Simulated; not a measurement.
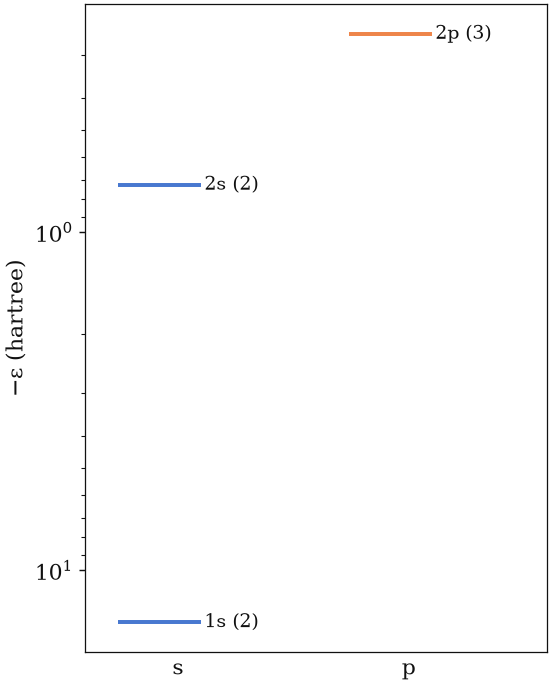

Fig. 1: All occupied levels, on a logarithmic scale of binding energy, are drawn (occupations in brackets). The highest occupied level is 2p at −0.259 hartree. From the top down the occupied levels run 2p (−0.259 hartree), 2s (−0.724 hartree), 1s (−14.26 hartree). The measured ionisation energy (NIST) is 14.5 eV; minus the highest level, 7.05 eV, lies 51 % below it, as is usual for a semilocal functional, whose potential decays too fast.

## N: atomic calculation

The neutral nitrogen atom in the configuration [He] 2s2 2p3. Computed at this level: non-relativistic Kohn-Sham, MS2 meta-GGA, spin-unpolarised, spherical densities, point nucleus (the in-house radial solver).

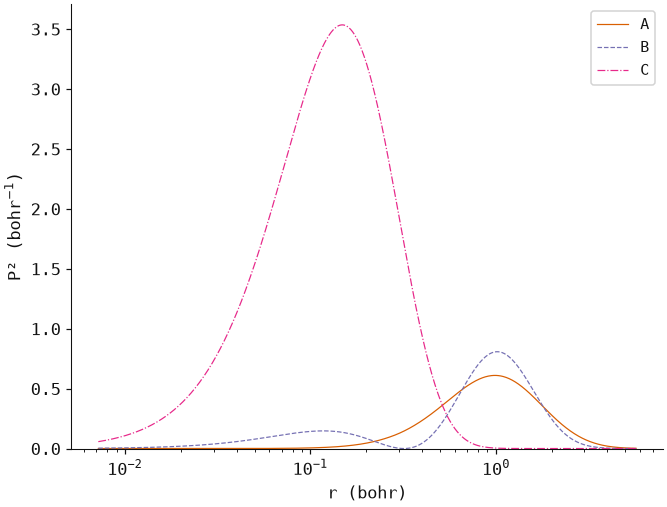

Fig. 2: The radial probability densities P² of 1s, 2s and 2p. A is 2p; B is 2s; C is 1s. 1s: outer maximum at 0.148 bohr, ⟨r⟩ = 0.229 bohr, 0 nodes, eigenvalue −388.0 eV; 2s: outer maximum at 1.02 bohr, ⟨r⟩ = 1.31 bohr, 1 node, eigenvalue −19.7 eV; 2p: outer maximum at 0.989 bohr, ⟨r⟩ = 1.48 bohr, 0 nodes, eigenvalue −7.05 eV.

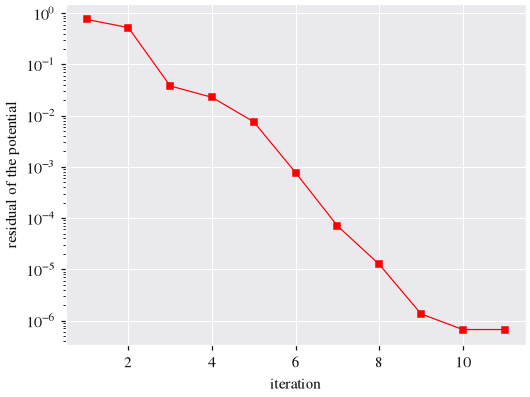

Fig. 3: Convergence: residual of the potential against the iteration. The residual falls almost steadily, with no more than small rises or pauses. It goes from 0.76 to 6.7×10⁻⁷ in 11 steps.

These pictures come from the run below.

### The input
```
Z 7
configuration [He] 2s2 2p3 3s0 3p0
relativity non-relativistic
functional ms2,regtpss
spin unpolarised
nucleus point
```

Energies in input and log are in hartree, lengths in bohr.

The run was one of a batch that the task file lists, launched with:
```bash
python <driver script> task.json out
```

### The program's output
```
1s      1   2.0000         -14.25867138
2s      1   2.0000          -0.72436818
2p      1   3.0000          -0.25915514
3s      1   0.0000          -0.00311036
3p      1   0.0000           0.00088549
Etot -54.47670121330597
Ekin 54.29792924398968
Encl -128.02905212447905
Eh 25.88054835381474
Exc -6.626126686631334
err 6.668860024791089e-07
it 11
```

### Orbitals

| orbital | occupation | energy (eV) | ⟨r⟩ (bohr) | outer maximum (bohr) |
| --- | --- | --- | --- | --- |
| 1s | 2 | −387.998 | 0.2291 | 0.148 |
| 2s | 2 | −19.711 | 1.312 | 1.02 |
| 2p | 3 | −7.052 | 1.483 | 0.989 |

### Slater integrals of the outer shells (hartree)

```csv
integral,value
"F0(2p,2p)",0.6300
"F2(2p,2p)",0.2786
"F0(2p,2s)",0.6589
"G1(2p,2s)",0.4007
"F0(2p,1s)",0.9233
"G1(2p,1s)",0.0861
"F0(2s,2s)",0.6936
"F0(2s,1s)",0.9841
```

### Results in brief

| quantity | value |
| --- | --- |
| outcome | converged |
| total energy | −54.476701 hartree |
| kinetic energy | 54.297929 hartree |
| electron–nucleus energy | −128.029052 hartree |
| Hartree energy | 25.880548 hartree |
| exchange–correlation energy | −6.626127 hartree |
| radius at density 0.001 e/bohr³ | 3.45 bohr |
| SCF iterations | 11 |
| hardware | 1 thread of Arm Neoverse N1, 77 GiB of memory available, shared host |

Cost: the run behind this took 0.06 s of wall time on one thread of Arm Neoverse N1. The machine was shared with other jobs, which can slow a run.
